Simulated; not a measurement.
# Atoms in WBr₆

WBr₆ (space group R3̄, No. 148); a = 6.410 Å and c = 17.315 Å. Cell and atoms were relaxed with PBEsol.

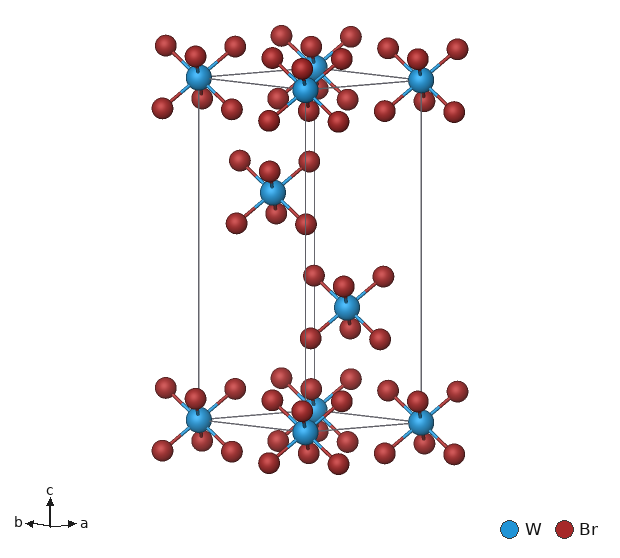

Thin lines mark the conventional cell. Atoms beyond the cell are drawn where they complete the neighbours of those inside.

Each W has six Br neighbours, 2.45 Å away, at the corners of a regular octahedron. No two WBr₆ octahedra have an atom in common. Each Br is bound to one W. The bonds drawn end within small groups of atoms, which aren't bound to one another.

With 3 formula units in a cell of 616.2 Å³ the density is 5.36 g/cm³. Whether WBr₆ takes this structure at room conditions isn't tested here.

The run (cell relaxation, PBEsol, WBr6, 7 atoms, k-mesh 5×5×5, cutoff 420 eV) took 39 s on 1 thread of Arm Neoverse V2, shared host.
